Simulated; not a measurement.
# Collinear magnetic orders of FeHO2

A self-consistent run ends on one state, which hangs on the start. Several orders of FeHO2 are therefore started and their energies compared.

Main program and level: unnamed code; PBEsol with U = 4.5 eV on Fe d; plane-wave spin-polarised DFT, collinear, default PAW files, self-consistent single point.

### 1. Starting point

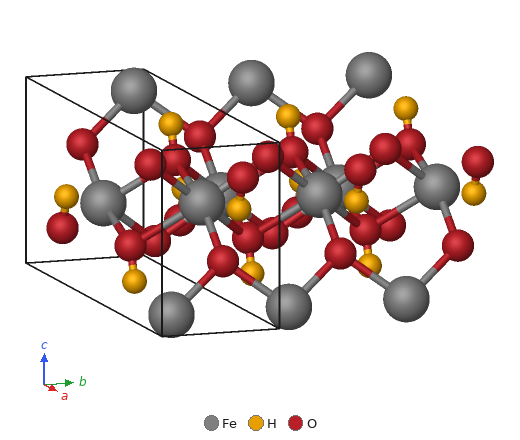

The starting structure, seen from a free direction (iron grey, hydrogen orange, oxygen red). 1×3×1 cells are drawn.

### 2. Run 1 (ferro ++++)

The first start has every moment pointing the same way.

Input file input.yaml:

```yaml
crystal:
  lattice:
    - [9.951, 0.0, 0.0]
    - [0.0, 3.0178, 0.0]
    - [0.0, 0.0, 4.5979]
  atoms:
    - { symbol: Fe, position: [0.853657, 0.25, 0.04893], spin: 4.0 }
    - { symbol: Fe, position: [0.146343, 0.75, 0.95107], spin: 4.0 }
    - { symbol: Fe, position: [0.646343, 0.75, 0.54893], spin: 4.0 }
    - { symbol: Fe, position: [0.353657, 0.25, 0.45107], spin: 4.0 }
    - { symbol: H, position: [0.082, 0.25, 0.379] }
    - { symbol: H, position: [0.918, 0.75, 0.621] }
    - { symbol: H, position: [0.418, 0.75, 0.879] }
    - { symbol: H, position: [0.582, 0.25, 0.121] }
    - { symbol: O, position: [0.19914, 0.25, 0.7057] }
    - { symbol: O, position: [0.80086, 0.75, 0.2943] }
    - { symbol: O, position: [0.30086, 0.75, 0.2057] }
    - { symbol: O, position: [0.69914, 0.25, 0.7943] }
    - { symbol: O, position: [0.05298, 0.25, 0.1987] }
    - { symbol: O, position: [0.94702, 0.75, 0.8013] }
    - { symbol: O, position: [0.44702, 0.75, 0.6987] }
    - { symbol: O, position: [0.55298, 0.25, 0.3013] }
magnetization:
  spin_polarized: true
kpoints:
  mp_grid: { grid: [4, 8, 6] }
hamiltonian:
  xc: pbesol
  hubbard: { sites: [{ species: Fe, l: d, u_eff: 4.5 }] }
scf:
  occupations: { method: fermi_dirac, width: 0.05 }
checkpoint:
  write: ground.run
  compress: false
  write_wavefunctions: false
  write_every: 100000
```

Started as:

```bash
dft run input.yaml --threads 32 --pin off --max-ram 92160MiB --backend cuda --events-out ev --progress --plain --runs-dir out --max-vram 78GiB
```

Planned after this: run 2 (antiferro ++−−); start 3: antiferro q=(0,0,1/2) +−+−−+−+; run 4 (antiferro q=(1/2,0,0) +−−++−+−); start 5: antiferro q=(1/2,0,0) +−+−+−+−; run 6 (ferro ++++); ranking; check by the couplings. Settings of the main run: cutoff 420 eV, 4×8×6 k-mesh, Fermi-Dirac occupations, smearing width 0.05 eV, start orbitals atoms.

In doubt: warnings of the run leave room for a lower electronic state (in some of the runs), so energies may not be the lowest and differences between runs may mislead.

**Question.** What will these runs give for the largest site moment in that state?

Opposed moments of equal size cancel, so the cell has no net moment. Symmetry leaves 4 kinds of site among the 16 atoms, and equivalent atoms carry values of equal size. Of the runs that finished, the antiferromagnetic state from the start «antiferro ++−−» lies lowest, with moments up to 3.84 μB, 84 meV a magnetic atom below the next, another antiferromagnetic state.

- lowest state found: antiferromagnetic (started as antiferro ++−−)
- largest site moment in that state: 3.84 μB
- net moment a cell in that state: 0 μB
- next state: antiferromagnetic, 84.2 meV a magnetic atom higher

The moments on Fe change by no more than 2 % between the orders, so they keep their size. A coupling run on the lowest state with moments reads a negative rotation (-65 meV a cell at q = (0.00, 0.00, 0.00) of its cell, a point of a coarse mesh), so another order, collinear or not, may lie lower; for orders in the ranking the self-consistent energies outweigh this reading. The couplings rank the orders as the self-consistent runs do; the largest miss is 15.2 meV, on an order at 196 meV.

Wall times in the study that this comes from, which may hold more runs than are used here (PBEsol+U, spin-polarised, FeHO2, cutoff 420 eV), all on 1 × NVIDIA GB200 (shared by up to 2 runs) with 32 threads of Arm Neoverse V2, shared host:

| run | atoms | k-mesh | runs | wall time |
| --- | --- | --- | --- | --- |
| SCF | 16 | 4×8×6 | 3 | 2.8 to 4.8 s each |
| SCF | 32 | 4×8×3 | 1 | 4.3 s |
| SCF | 32 | 2×8×6 | 2 | 4.6 to 5.5 s each |
| SCF, exchange couplings and bands, from a saved state | 16 | 4×8×6 | 1 | 27 s |

Each time is that of one step. Some steps read the files of earlier runs, which need not all be listed here.

[Logs and program files are shortened in this print: banners, set-up blocks, solver, clock and traceback lines can be left out without a mark of their own.]

[Logs are printed without paths, hosts, clocks, repeated set-up lines and the standing remarks that a program may print on its own settings, such as how far it seeks lower states.]

[Hosts, paths, dates, database ids (printed as entryN), source tags and the programs' standing remarks are cut or masked in the printed files.]

[Where a cell is said to come from a database of computed structures, the database is the Materials Project.]
